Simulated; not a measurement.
**InSe: single-point calculation**

- system: InSe (4 atoms in the cell)
- method: DFT, PBE, dispersion d3bj, plane waves, PAW, no spin polarisation

The structure derives from an entry of the Crystallography Open Database. Figures and captions count atoms from 1; the log counts them from 0 in places.

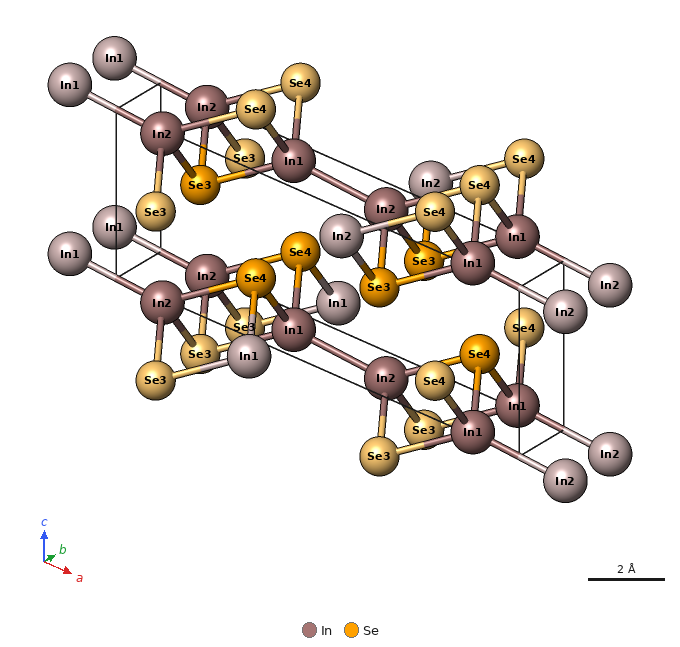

Fig. 1: The input geometry (ball-and-stick view of the cell 2 times as large as that of the calculation, set on its symmetry axes, seen slightly off an axis; neighbours outside the cell are drawn fainter; atoms are numbered from 1 in the order of the input). An atom can appear more than once, as a periodic image. Near neighbours in the periodic cell (some may lie outside the picture): In has 1 In at 2.81 Å and 3 Se at 2.69 to 2.72 Å; Se has 3 In at 2.69 to 2.72 Å.

### The input
```yaml
crystal:
  lattice:
    - [5.938306268193, -2.071075869577, 0.006414627750915]
    - [5.938306268193, 2.071075869577, 0.006414627750915]
    - [-1.613879119973, 1.92274137741e-17, 4.237491127647]
  atoms:
    - { symbol: In, position: [0.8851172356707, 0.8851172356707, 0.02302973237835] }
    - { symbol: In, position: [0.1148827643293, 0.1148827643293, 0.9769702676217] }
    - { symbol: Se, position: [0.6533965308908, 0.6533965308908, 0.6350909985066] }
    - { symbol: Se, position: [0.3466034691092, 0.3466034691092, 0.3649090014934] }
basis:
  ecutwfc: 420
  ecutrho_ratio: 8
kpoints:
  mp_grid: { grid: [6, 6, 6] }
hamiltonian:
  xc: pbe
  dispersion: d3bj
scf:
  occupations: { method: gaussian, width: 0.05 }
  n_extra_bands: 16
output:
  forces: true
  stress: true
  write_density: true
  write_potential: true
  elf: true
  volumetric_format: npy
```

Command:
```bash
dft run input.yaml --threads 4 --pin off --max-ram 8192MiB --backend cpu --events-out ev --progress --plain --runs-dir out
```

### Log
```
scf.n_extra_bands = 16 over 29 filled bands (N_el = 58.0): the run solves 45 bands
Engine: dft, aarch64-unknown-linux-gnu
Pseudopotentials: kind: paw
Pseudopotential: In, paw, valence charge 13, recommended cutoff 420 eV (normal), In.paw
Pseudopotential: Se, paw, valence charge 16, recommended cutoff 420 eV (normal), Se.paw
Functional definition: PBE
  parameter kappa = 0.804
  parameter beta = 0.06672455060314922
  exchange = pbe_x(kappa = kappa, mu = beta*pi^2/3)
  correlation = pbe_c(beta = beta)
Crystal: 4 atoms, lattice volume = 104.274 Å³
Basis set: ecut = 420 eV, 2051 PW (Γ), exchange–correlation on 120×120×90 points (8 copies of the dense FFT grid, shifted against one another)
Bands: 45, of which v1, the nominal top of the filled ones, is band 29 counted from 1 (28 counted from 0)
Symmetry: 4 space group operations
Space group: C2/m (ITA 12), of the structure as read, at distance tolerance 4.7e-5 Å
k-points: 68 of 216
Non-local potential: In, projectors of the file, l = 0: 2, l = 1: 2, l = 2: 2, l = 3: 2
Non-local potential: Se, projectors of the file, l = 0: 2, l = 1: 2, l = 2: 3, l = 3: 1
PAW form: soft (Blöchl's): semilocal exchange-correlation on the pseudo side does not see the compensation charge
PAW one-centre angular grid: In, 590 points (default); XC on 64 Gauss nodes
PAW one-centre angular grid: Se, 590 points (default); XC on 64 Gauss nodes
Initial density: superposition of atomic densities (neutral atoms: chi_scale 0, normalization atom), corrected by the library's trained network
Initial wavefunctions: pseudopotential atomic-orbital guess
Functional: x = pbe(κ = 0.804, μ = 0.2195149727645171), c = pbe(β = 0.06672455060314922)
SCF iter   1: F=—  HF=-22137.090869 eV  |F-HF|=—  |Δ(HF+E_count)|=         —  Δρ=1.36e-3  dr2=2.80e-3  ethr=1.77e-3  ⟨swp⟩=6.2  Hψ=13001  notcnv=0  defer=360
preconditioner: auto → Resta (q_TF=auto, 2.474 Å⁻¹)  ε∞=2.6  [insulator: Δε(μ)=0.745 eV  Ē_g=17.965 eV  σ=0.050 eV  W_gap=1.00  n_scr=32 (ndim 8)  ℏωp=22.4 eV  f_vac=0.011  D(μ)=0.00/eV (n_scr^D=0)  ε∞_Penn≈2.6]
SCF iter   2: F=—  HF=-22137.088460 eV  |F-HF|=—  |Δ(HF+E_count)|=   2.41e-3  Δρ=7.57e-4  dr2=3.79e-4  ethr=4.82e-6  ⟨swp⟩=2.1  Hψ=4987  notcnv=0  defer=515
SCF iter   3: F=—  HF=-22137.088585 eV  |F-HF|=—  |Δ(HF+E_count)|=   1.25e-4  Δρ=3.48e-4  dr2=8.50e-5  ethr=6.53e-7  ⟨swp⟩=2.3  Hψ=3951  notcnv=0  defer=515
SCF iter   4: F=—  HF=-22137.088697 eV  |F-HF|=—  |Δ(HF+E_count)|=   1.12e-4  Δρ=8.73e-5  dr2=9.24e-6  ethr=1.46e-7  ⟨swp⟩=2.5  Hψ=4261  notcnv=0  defer=515
SCF iter   5: F=—  HF=-22137.088706 eV  |F-HF|=—  |Δ(HF+E_count)|=   8.25e-6  Δρ=3.43e-5  dr2=1.31e-6  ethr=1.59e-8  ⟨swp⟩=2.0  Hψ=4397  notcnv=0  defer=515
SCF iter   6: F=-22137.088706 eV  HF=-22137.088706 eV  |F-HF|=7.39e-8  |Δ(HF+E_count)|=   7.87e-7  Δρ=8.47e-6  dr2=8.23e-8  ethr=1.72e-10  ⟨swp⟩=13.5  Hψ=24193  notcnv=0
SCF 1 converged in 6 iterations: F = -22137.088706 eV  dr2 = 8.23e-8
  greatest PAW one-centre occupation: 1.000 electrons in one spin orbital (limit 2), on the Se atom at site 3 (counted from 0), in its partial waves of l = 2
SCF converged after 6 iterations
Free energy (F): -22137.088706 eV
Harris-Foulkes:  -22137.088706 eV  (|F-HF|=7.39e-8)
Internal energy: -22137.088706 eV  (E = F + TS)
E sigma→0 (E₀):  -22137.088706 eV
Fermi energy:    8.892399 eV
--- Per-component energies (eV) ---
  E_band       = -827.106393
  E_kinetic    = 722.305497
  E_local      = -7255.880173  (includes V_loc(G=0)·N_el)
  E_nonlocal   = -456.925593
  E_hartree    = 3363.369362
  E_xc         = -639.129629
  E_vxc        = -395.052499  (∫ρ·V_xc dr)
  E_paw        = -12132.167650  (= ΣΔE_a)
  E_vpaw       = -168.288754  (= ΣTr[D̂ρ^β])
  E_aug_tail   = -0.000000  (compensation charges beyond the density's cutoff)
  E_ewald      = -5737.295244
  E_disp       = -1.365276  (pairwise vdW)
  E_smearing   = -0.000000  (= −TS)
  E_closure    = 0.000000  (closes the sum)
  Σ components = -22137.088706   (vs F -22137.088706, Δ=0.00e0)
--- Forces (eV/Å), atoms counted from 1 ---
  atom   1  In     0.01429232     0.00000000    -0.00161392
  atom   2  In    -0.01429232    -0.00000000     0.00161392
  atom   3  Se     0.00641600     0.00000000     0.00087898
  atom   4  Se    -0.00641600    -0.00000000    -0.00087898
  max |Σ_I F_I| component: 1.73e-18 eV/Å
--- Stress (GPa, compression-positive) ---
       -0.176817      -0.000000       0.029704
       -0.000000      -0.162749       0.000000
        0.029703       0.000000      -0.159981
  P = ⅓ Tr σ = -0.1665 GPa (-1.665 kbar)
--- Band table (eV; the first three rows and the last of 68) ---
  k-point 0: bands = ["-38.6909", "-38.6901", "-38.6883", "-38.6880", "-38.6715", "-38.6714", "-38.6628", "-38.6624", "-38.6567", "-38.6567", "-6.1144", "-6.0350", "-5.8149", "-5.8048", "-5.7727", "-5.7685", "-5.7355", "-5.6578", "-5.6398", "-5.5118", "-4.9727", "-3.0666", "3.9438", "4.3774", "4.8610", "5.9439", "6.1695", "6.6947", "6.9867", "11.0077", "12.0503", "12.5581", "13.5164", "13.7088", "14.0356", "15.5271", "17.3388", "18.2753", "18.4815", "18.5673", "18.6554", "19.8162", "20.0353", "20.0863", "20.5858"]
  k-point 1: bands = ["-38.6909", "-38.6901", "-38.6883", "-38.6880", "-38.6715", "-38.6714", "-38.6628", "-38.6625", "-38.6567", "-38.6566", "-6.1137", "-6.0344", "-5.8174", "-5.8016", "-5.7733", "-5.7719", "-5.7350", "-5.6573", "-5.6378", "-5.5145", "-4.8368", "-3.1832", "3.4450", "4.0862", "4.8044", "6.2615", "6.5112", "7.0922", "7.4229", "10.7065", "11.0673", "12.8615", "12.9046", "13.8359", "14.9606", "15.5178", "16.5202", "17.7236", "17.9222", "18.0511", "19.0615", "20.0141", "20.1243", "20.4186", "21.1713"]
  k-point 2: bands = ["-38.6909", "-38.6900", "-38.6883", "-38.6881", "-38.6715", "-38.6714", "-38.6627", "-38.6625", "-38.6567", "-38.6566", "-6.1108", "-6.0346", "-5.8222", "-5.7946", "-5.7821", "-5.7680", "-5.7346", "-5.6565", "-5.6344", "-5.5188", "-4.4731", "-3.5083", "2.6262", "3.5653", "5.5170", "6.5052", "7.2553", "7.2881", "8.0843", "9.9486", "10.2940", "12.1020", "12.8785", "14.5454", "14.6195", "15.0356", "16.3813", "17.6458", "17.7567", "18.3163", "18.7735", "19.8334", "20.7481", "21.2432", "21.4096"]
  k-point 67: bands = ["-38.6911", "-38.6899", "-38.6885", "-38.6878", "-38.6716", "-38.6713", "-38.6627", "-38.6626", "-38.6567", "-38.6566", "-6.1235", "-5.9064", "-5.8905", "-5.8661", "-5.8074", "-5.7679", "-5.7319", "-5.7018", "-5.5669", "-5.5025", "-4.3542", "-3.4978", "2.1891", "3.1433", "5.9655", "6.9388", "6.9504", "7.2693", "8.1779", "10.5016", "11.5076", "11.5464", "12.3389", "13.3931", "14.2621", "15.6194", "16.5718", "17.3235", "18.2528", "18.3179", "18.7723", "18.9893", "20.2100", "20.2657", "22.5050"]
```

### File rho_z.tsv
```
# z_ang	rho[e/angstrom^3]
# format = dft-planar-average/11
# lattice	5.938306268	-2.071075870	0.006414628
# lattice	5.938306268	2.071075870	0.006414628
# lattice	-1.613879120	0.000000000	4.237491128
# sites	4
# site	49	10.475027253	0.000000000	0.108943682
# site	49	-0.212293837	0.000000000	4.141376701
# site	34	6.735177328	0.000000000	2.699575062
# site	34	3.527556088	0.000000000	1.550745321
0.000000	9.455124e-1
0.100765	9.208475e-1
0.201530	8.517077e-1
0.302294	7.509963e-1
0.403059	6.357495e-1
0.503824	5.225012e-1
0.604589	4.239429e-1
0.705354	3.471232e-1
0.806119	2.945264e-1
0.906883	2.673726e-1
1.007648	2.670759e-1
1.108413	2.974728e-1
1.209178	3.656400e-1
1.309943	4.760356e-1
1.410707	6.185683e-1
1.511472	7.585100e-1
1.612237	8.448544e-1
1.713002	8.400768e-1
1.813767	7.481309e-1
1.914532	6.111150e-1
2.015296	4.789774e-1
2.116061	3.841472e-1
2.216826	3.369767e-1
2.317591	3.369767e-1
2.418356	3.841472e-1
2.519121	4.789774e-1
2.619885	6.111150e-1
2.720650	7.481309e-1
2.821415	8.400768e-1
2.922180	8.448544e-1
3.022945	7.585100e-1
3.123709	6.185683e-1
3.224474	4.760356e-1
3.325239	3.656400e-1
3.426004	2.974728e-1
3.526769	2.670759e-1
3.627534	2.673726e-1
3.728298	2.945264e-1
3.829063	3.471232e-1
3.929828	4.239429e-1
4.030593	5.225012e-1
4.131358	6.357495e-1
4.232122	7.509963e-1
4.332887	8.517077e-1
4.433652	9.208475e-1
```

### File v_z.tsv
```
# z_ang	v_es[eV]	v_tot[eV]
# format = dft-planar-average/11
# xc	pbe
# density_cutoff_ev	3360
# datasets	In=:simpson_from_first_knot:soft	Se=:simpson_from_first_knot:soft
# lattice	5.938306268	-2.071075870	0.006414628
# lattice	5.938306268	2.071075870	0.006414628
# lattice	-1.613879120	0.000000000	4.237491128
# sites	4
# site	49	10.475027253	0.000000000	0.108943682
# site	49	-0.212293837	0.000000000	4.141376701
# site	34	6.735177328	0.000000000	2.699575062
# site	34	3.527556088	0.000000000	1.550745321
0.000000	4.749722e-1	-1.107116e1
0.100765	5.693166e-1	-1.093439e1
0.201530	8.523315e-1	-1.052507e1
0.302294	1.322104e0	-9.849570e0
0.403059	1.966086e0	-8.929524e0
0.503824	2.750300e0	-7.814978e0
0.604589	3.598757e0	-6.605651e0
0.705354	4.428181e0	-5.415963e0
0.806119	5.202472e0	-4.314521e0
0.906883	5.918271e0	-3.328195e0
1.007648	6.563867e0	-2.487937e0
1.108413	7.118775e0	-1.821855e0
1.209178	7.566291e0	-1.334602e0
1.309943	7.904507e0	-1.006889e0
1.410707	8.155136e0	-7.936232e-1
1.511472	8.328862e0	-6.664655e-1
1.612237	8.425411e0	-6.132725e-1
1.713002	8.440111e0	-6.322230e-1
1.813767	8.347553e0	-7.467543e-1
1.914532	8.126840e0	-9.765472e-1
2.015296	7.821396e0	-1.278705e0
2.116061	7.531918e0	-1.554652e0
2.216826	7.358790e0	-1.715195e0
2.317591	7.358790e0	-1.715195e0
2.418356	7.531918e0	-1.554652e0
2.519121	7.821396e0	-1.278705e0
2.619885	8.126840e0	-9.765472e-1
2.720650	8.347553e0	-7.467543e-1
2.821415	8.440111e0	-6.322230e-1
2.922180	8.425411e0	-6.132725e-1
3.022945	8.328862e0	-6.664655e-1
3.123709	8.155136e0	-7.936232e-1
3.224474	7.904507e0	-1.006889e0
3.325239	7.566291e0	-1.334602e0
3.426004	7.118775e0	-1.821855e0
3.526769	6.563867e0	-2.487937e0
3.627534	5.918271e0	-3.328195e0
3.728298	5.202472e0	-4.314521e0
3.829063	4.428181e0	-5.415963e0
3.929828	3.598757e0	-6.605651e0
4.030593	2.750300e0	-7.814978e0
4.131358	1.966086e0	-8.929524e0
4.232122	1.322104e0	-9.849570e0
4.332887	8.523315e-1	-1.052507e1
4.433652	5.693166e-1	-1.093439e1
```

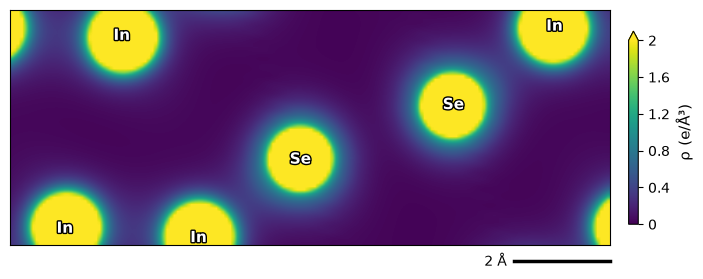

Fig. 2: Valence charge density (pseudo) on the (010) plane of the conventional cell. In–Se (2.69 Å): ρ at the midpoint is about 0.38 e/Å³. In–In (2.81 Å): the density is about 0.33 e/Å³ at the midpoint. Away from the nuclei the density in this plane falls to 0.02 e/Å³ at its lowest. In a PAW calculation such maps are meaningful between the atoms, not at the nuclei.

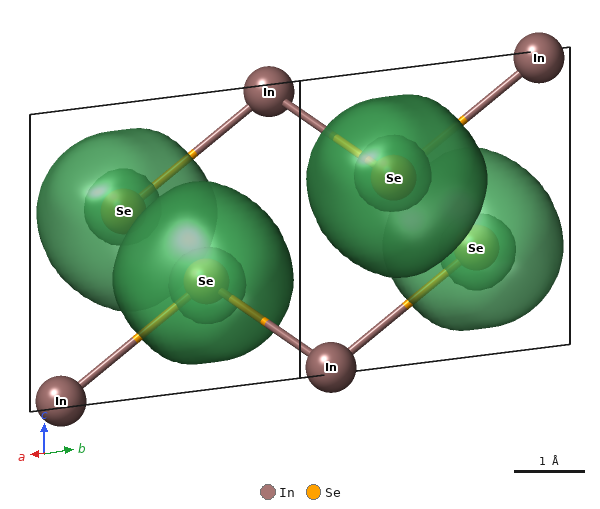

Fig. 3: Isosurface of the electron localisation function at 0.65 (green), seen along [110]. Only the valence region is drawn (cores and ρ < 0.01 e/Å³ removed). Sticks mark near contacts. The outline is the cell set on symmetry axes. Values along the shortest contacts: In–Se (2.69 Å): the ELF is about 0.50 at the midpoint. In–In (2.81 Å): the ELF is about 0.55 at the midpoint.

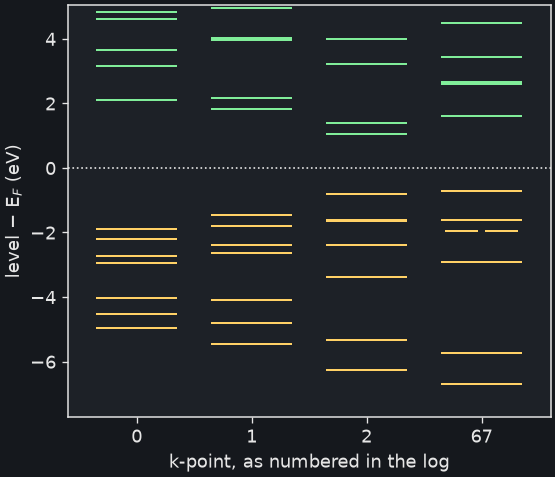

Fig. 4: Kohn–Sham levels near the Fermi level (dotted) at the few k-points that the log prints; levels within 0.02 eV of each other stand side by side. Among these points the highest filled and lowest empty levels are 1.77 eV apart; the gap on the full mesh, 0.74 eV, has an edge at a point that isn't printed.

### Results in brief

- outcome: converged
- space group (tolerance 0.01 Å): C2/m (12)
- electrons treated: 58
- free energy: −22137.0887 eV
- Fermi energy: 8.892 eV
- gap on the k-point mesh: 0.74 eV
- pressure: −0.17 GPa
- largest force (length of the vector): 0.014 eV/Å
- hardware: 4 threads of Arm Neoverse V1, 24 GiB of memory available, shared host
- wall time: 6.2 s (CPU time 24 s)
- peak memory: 0.67 GiB

### Remarks

Settings chosen away from the usual ones: scf.n_extra_bands = 16, hamiltonian.dispersion = "d3bj", basis.ecutrho_ratio = 8.
